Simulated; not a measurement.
# CH₆AlNSi: one molecule under many settings, part 2 of 2

Gaussian basis; the settings change from run to run. Earlier steps stand in the parts before.

## (7) BHLYP/6-31G

Set apart from the defaults: high accuracy.

in.yaml

```yaml
crystal:
  periodic: [false, false, false]
  atoms:
    - {symbol: C, position_ang: [-1.724393, 1.683536, -0.733561]}
    - {symbol: N, position_ang: [-0.600826, 1.214367, -0.484652]}
    - {symbol: Al, position_ang: [0.958760, 0.509251, -0.125878]}
    - {symbol: Si, position_ang: [0.932380, -1.787068, 0.715136]}
    - {symbol: H, position_ang: [-2.198696, 1.587559, -1.722128]}
    - {symbol: H, position_ang: [-2.316948, 2.226951, 0.018151]}
    - {symbol: H, position_ang: [2.227712, 1.421703, -0.377843]}
    - {symbol: H, position_ang: [1.709671, -2.701618, -0.171076]}
    - {symbol: H, position_ang: [1.548374, -1.878702, 2.070821]}
    - {symbol: H, position_ang: [-0.452934, -2.326979, 0.813931]}
basis:
  gaussian: {orbitals: 6-31G}
hamiltonian: {xc: {name: BHLYP}}
accuracy: high
output: {forces: true}
```

On the command line:

```bash
dft run in.yaml --threads 2 --pin off --events-out ev --progress --plain --max-ram 4352MiB
```

The program printed (excerpt; [...] marks lines left out):

```text
Functional definition: BHLYP
  name "BHLYP"
  cite "Becke, J. Chem. Phys. 98, 1372 (1993) doi:10.1063/1.464304"
  cite "Becke, Phys. Rev. A 38, 3098 (1988) doi:10.1103/PhysRevA.38.3098"
  cite "Lee, Yang & Parr, Phys. Rev. B 37, 785 (1988) doi:10.1103/PhysRevB.37.785"
[...]
1416 factors; integrals over basis functions are off by at most 5.4e-9 eV
[...]
mean field -17094.12169017 eV, -628.1973853021 hartree, gradient 7.5e-8 eV, S^2 0.000000; 0 other end points of the search recorded, 0 dependent functions left out
[...]
reference -17094.12172227 eV, -628.1973864815 hartree; 23, 23 occupied and 33, 33 virtual orbitals, 1416 factors
Total energy: -17094.12172227 eV, -628.1973864815 hartree
Atom 0 at    -1.724393     1.683536    -0.733561 Å, force    -0.779600     0.365390    -0.182480 eV/Å
Atom 1 at    -0.600826     1.214367    -0.484652 Å, force     0.135910    -0.052548     0.024271 eV/Å
Atom 2 at     0.958760     0.509251    -0.125878 Å, force     0.279550    -0.215820     0.099355 eV/Å
Atom 3 at     0.932380    -1.787068     0.715136 Å, force     0.037021     0.104535    -0.037137 eV/Å
Atom 4 at    -2.198696     1.587559    -1.722128 Å, force     0.105904     0.061001     0.342410 eV/Å
Atom 5 at    -2.316948     2.226951     0.018151 Å, force     0.149234    -0.169613    -0.286398 eV/Å
Atom 6 at     2.227712     1.421703    -0.377843 Å, force     0.069388     0.054162    -0.015124 eV/Å
Atom 7 at     1.709671    -2.701618    -0.171076 Å, force     0.048334    -0.078998    -0.053729 eV/Å
Atom 8 at     1.548374    -1.878702     2.070821 Å, force     0.038542    -0.023155     0.098821 eV/Å
Atom 9 at    -0.452934    -2.326979     0.813931 Å, force    -0.084283    -0.044954     0.010009 eV/Å
Dipole moment:    -0.275808     0.193727    -0.091059 e Å
```

It took 3.9 s on 2 threads of Intel Xeon 6975P-C, shared host.

Largest force 0.880 eV/Å, dipole 1.68 D.

## (8) wB97X/6-31G*

Options: unrestricted orbitals, relativity set to none.

Edit in.yaml of step 7 so:

```diff
@@ -14,5 +14,5 @@
 basis:
-  gaussian: {orbitals: 6-31G}
-hamiltonian: {xc: {name: BHLYP}}
-accuracy: high
+  gaussian: {orbitals: "6-31G*"}
+magnetization: {spin_polarized: true, initial_magnetization: 0}
+hamiltonian: {xc: {name: wB97X}, pseudopotentials: {relativity: none}}
 output: {forces: true}
```

Same command.

The program printed (excerpt; [...] marks lines left out):

```text
Functional definition: wB97X
  name "wB97X"
  cite "Chai & Head-Gordon, J. Chem. Phys. 128, 084106 (2008) doi:10.1063/1.2834918"
  cite "Becke, J. Chem. Phys. 107, 8554 (1997) doi:10.1063/1.475007"
[...]
  # The coefficients of nought are those of the uniform gas.
[...]
      + exact_x_lr(omega)
[...]
      + integral(e_c_pw_opposite_spin*poly(b97_u_opposite, 1, cos1, cos2, cos3, cos4))
804 factors; integrals over basis functions are off by at most 7.6e-4 eV
248 factors; integrals over basis functions are off by at most 5.0e-6 eV
[...]
mean field -17096.85602957 eV, -628.2978704215 hartree, gradient 5.6e-5 eV, S^2 0.000000; 0 other end points of the search recorded, 0 dependent functions left out
[...]
reference -17096.85599090 eV, -628.2978690004 hartree; 23, 23 occupied and 57, 57 virtual orbitals, 804 factors
Total energy: -17096.85599090 eV, -628.2978690004 hartree
Atom 0 at    -1.724393     1.683536    -0.733561 Å, force    -0.442263     0.201103    -0.100983 eV/Å
Atom 1 at    -0.600826     1.214367    -0.484652 Å, force     0.225023    -0.077961     0.041912 eV/Å
Atom 2 at     0.958760     0.509251    -0.125878 Å, force     0.195783    -0.200872     0.087322 eV/Å
Atom 3 at     0.932380    -1.787068     0.715136 Å, force     0.049860     0.088886    -0.030428 eV/Å
Atom 4 at    -2.198696     1.587559    -1.722128 Å, force    -0.024170     0.006064    -0.019125 eV/Å
Atom 5 at    -2.316948     2.226951     0.018151 Å, force    -0.025447     0.015914     0.006640 eV/Å
Atom 6 at     2.227712     1.421703    -0.377843 Å, force     0.034851     0.018504    -0.004229 eV/Å
Atom 7 at     1.709671    -2.701618    -0.171076 Å, force    -0.007029    -0.019054     0.007021 eV/Å
Atom 8 at     1.548374    -1.878702     2.070821 Å, force    -0.005893    -0.018999     0.007305 eV/Å
Atom 9 at    -0.452934    -2.326979     0.813931 Å, force    -0.000713    -0.013585     0.004563 eV/Å
Dipole moment:    -0.290242     0.201087    -0.094389 e Å
```

Wall time 6 s (2 threads of Intel Xeon 6975P-C, shared host); peak memory 0.36 GiB.

Largest force 0.496 eV/Å, dipole 1.76 D, ⟨S²⟩ 0.000.

## (9) BHLYP/def2-TZVP

This run has charge +1, multiplicity 2, restricted open-shell orbitals, D3(BJ) with three-body dispersion.

Edit in.yaml of step 8 so:

```diff
@@ -14,5 +14,6 @@
 basis:
-  gaussian: {orbitals: "6-31G*"}
-magnetization: {spin_polarized: true, initial_magnetization: 0}
-hamiltonian: {xc: {name: wB97X}, pseudopotentials: {relativity: none}}
+  gaussian: {orbitals: def2-TZVP}
+total_charge: 1
+magnetization: {spin_polarized: false, initial_magnetization: 1}
+hamiltonian: {xc: {name: BHLYP}, dispersion: d3bjatm}
 output: {forces: true}
```

The command is unchanged.

The program printed (excerpt; [...] marks lines left out):

```text
Functional definition: BHLYP
  name "BHLYP"
  cite "Becke, J. Chem. Phys. 98, 1372 (1993) doi:10.1063/1.464304"
  cite "Becke, Phys. Rev. A 38, 3098 (1988) doi:10.1103/PhysRevA.38.3098"
  cite "Lee, Yang & Parr, Phys. Rev. B 37, 785 (1988) doi:10.1103/PhysRevB.37.785"
[...]
1224 factors; their error is unknown
[...]
mean field -17090.03470699 eV, -628.0471914405 hartree, gradient 2.5e-5 eV, S^2 0.750000; 3 other end points of the search recorded, 0 dependent functions left out
[...]
reference -17090.03491863 eV, -628.0471992179 hartree; 23, 22 occupied and 149, 150 virtual orbitals, 1224 factors
Total energy: -17090.31738852 eV, -628.0575797948 hartree
Atom 0 at    -1.724393     1.683536    -0.733561 Å, force     0.612028    -0.253981     0.140223 eV/Å
Atom 1 at    -0.600826     1.214367    -0.484652 Å, force    -4.281147     2.087401    -1.053024 eV/Å
Atom 2 at     0.958760     0.509251    -0.125878 Å, force     3.655414    -1.587515     0.822165 eV/Å
Atom 3 at     0.932380    -1.787068     0.715136 Å, force    -0.118765    -0.932415     0.331760 eV/Å
Atom 4 at    -2.198696     1.587559    -1.722128 Å, force     0.386108    -0.115479     0.254416 eV/Å
Atom 5 at    -2.316948     2.226951     0.018151 Å, force     0.408097    -0.235170    -0.072752 eV/Å
Atom 6 at     2.227712     1.421703    -0.377843 Å, force    -0.596035     0.020653    -0.046926 eV/Å
Atom 7 at     1.709671    -2.701618    -0.171076 Å, force    -0.154165     0.436943     0.032925 eV/Å
Atom 8 at     1.548374    -1.878702     2.070821 Å, force    -0.127317     0.305557    -0.323626 eV/Å
Atom 9 at    -0.452934    -2.326979     0.813931 Å, force     0.215783     0.274006    -0.085160 eV/Å
Dipole moment:    -1.058028     1.111768    -0.478372 e Å
```

Run time: 9.5 s. Hardware: 2 threads of Intel Xeon 6975P-C, shared host; peak memory 0.57 GiB.

Largest force 4.878 eV/Å.

## (10) PBEsol/x2c-TZVPPall

Options: atoms shaken by 0.08 Å, finite nuclei.

in.yaml

```yaml
crystal:
  periodic: [false, false, false]
  atoms:
    - {symbol: C, position_ang: [-1.790578, 1.714910, -0.768282]}
    - {symbol: N, position_ang: [-0.412438, 1.265375, -0.519629]}
    - {symbol: Al, position_ang: [1.012567, 0.665229, -0.171056]}
    - {symbol: Si, position_ang: [1.013240, -1.814350, 0.635287]}
    - {symbol: H, position_ang: [-2.170970, 1.664306, -1.710784]}
    - {symbol: H, position_ang: [-2.246451, 2.293802, -0.042690]}
    - {symbol: H, position_ang: [2.366736, 1.353538, -0.529770]}
    - {symbol: H, position_ang: [1.773875, -2.639294, -0.043110]}
    - {symbol: H, position_ang: [1.495343, -2.062307, 2.088014]}
    - {symbol: H, position_ang: [-0.499508, -2.342550, 0.712179]}
basis:
  gaussian: {orbitals: x2c-TZVPPall, nuclear_model: gaussian}
hamiltonian: {xc: {name: PBEsol}}
output: {forces: true}
```

Launched as before.

The program printed (excerpt; [...] marks lines left out):

```text
Functional definition: PBEsol
  name "PBEsol"
  cite "Perdew et al., Phys. Rev. Lett. 100, 136406 (2008) doi:10.1103/PhysRevLett.100.136406"
  cite "Perdew, Burke & Ernzerhof, Phys. Rev. Lett. 77, 3865 (1996) doi:10.1103/PhysRevLett.77.3865"
  parent pbesol
[...]
1258 factors; their error is unknown
[...]
mean field -17077.49883371 eV, -627.5865065943 hartree, gradient 3.9e-5 eV, S^2 0.000000; 0 other end points of the search recorded, 0 dependent functions left out
[...]
reference -17077.49888430 eV, -627.5865084535 hartree; 23, 23 occupied and 207, 207 virtual orbitals, 1258 factors
Total energy: -17077.49888430 eV, -627.5865084535 hartree
Relativity: scalar
Atom 0 at    -1.790578     1.714910    -0.768282 Å, force     9.834040    -2.704053     2.468273 eV/Å
Atom 1 at    -0.412438     1.265375    -0.519629 Å, force   -12.712187     4.508635    -2.617609 eV/Å
Atom 2 at     1.012567     0.665229    -0.171056 Å, force     4.988552    -3.544583     1.515778 eV/Å
Atom 3 at     1.013240    -1.814350     0.635287 Å, force    -3.839491     3.102950     3.313674 eV/Å
Atom 4 at    -2.170970     1.664306    -1.710784 Å, force    -1.173123    -0.583809    -2.962739 eV/Å
Atom 5 at    -2.246451     2.293802    -0.042690 Å, force    -1.132426     1.069245     1.880704 eV/Å
Atom 6 at     2.366736     1.353538    -0.529770 Å, force     0.325011     0.389777    -0.049095 eV/Å
Atom 7 at     1.773875    -2.639294    -0.043110 Å, force     2.621726    -2.962768    -2.745241 eV/Å
Atom 8 at     1.495343    -2.062307     2.088014 Å, force    -0.162555     0.367112    -0.549406 eV/Å
Atom 9 at    -0.499508    -2.342550     0.712179 Å, force     1.250453     0.357494    -0.254340 eV/Å
Dipole moment:    -0.401539     0.389524    -0.169849 e Å
```

Run time: 3.6 s. Hardware: 2 threads of Intel Xeon 6975P-C, shared host; peak memory 0.28 GiB.

Largest force 13.740 eV/Å, dipole 2.81 D.

## (11) All runs side by side

```tsv
level	charge	multiplicity	geometry	functions	energy (eV)	time
BLYP/def2-mTZVP	1	2	relaxed	100	-17090.507	6 s
PBE0/def2-mTZVP	0	3	relaxed, point charge	100	-17087.345	4.5 s
BHLYP/cc-pVTZ-DK	-1	2	shaken	212	-17125.349	40 s
r2SCANh/cc-pVTZ	0	1	shaken	212	-17096.387	4.9 s
wB97X/cc-pVTZ	0	1	relaxed	212	-17099.304	5.5 s
BHLYP/6-31G	0	1	relaxed	56	-17094.122	3.9 s
wB97X/6-31G*	0	1	relaxed	80	-17096.856	6 s
BHLYP/def2-TZVP	1	2	relaxed	172	-17090.317	9.5 s
PBEsol/x2c-TZVPPall	0	1	shaken	230	-17077.499	3.6 s
```

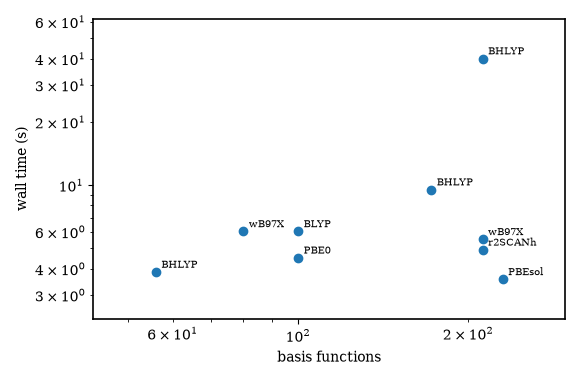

Wall time against the number of basis functions (shared host).

## (12) Results

The summary covers parts 1 to 2.

```
                                         quantity                       value
                                             runs                           9
                                         quickest  PBEsol/x2c-TZVPPall, 3.6 s
                                          slowest      BHLYP/cc-pVTZ-DK, 40 s
spread of total energies, same state and geometry                      5.2 eV
                  dipole, same state and geometry              1.68 to 1.76 D
```

In words: BHLYP/cc-pVTZ-DK took 11 times as long as PBEsol/x2c-TZVPPall. The jobs differ in tasks and options as well as level. Total energies at one charge and spin differ by 5 eV between levels, so only differences within one level mean anything. At the PBE0-D4/def2-TZVP geometry and in the same state, runs without warnings or point charges leave forces up to 0.88 eV/Å (BHLYP/6-31G), against 13.7 eV/Å where the atoms were moved.
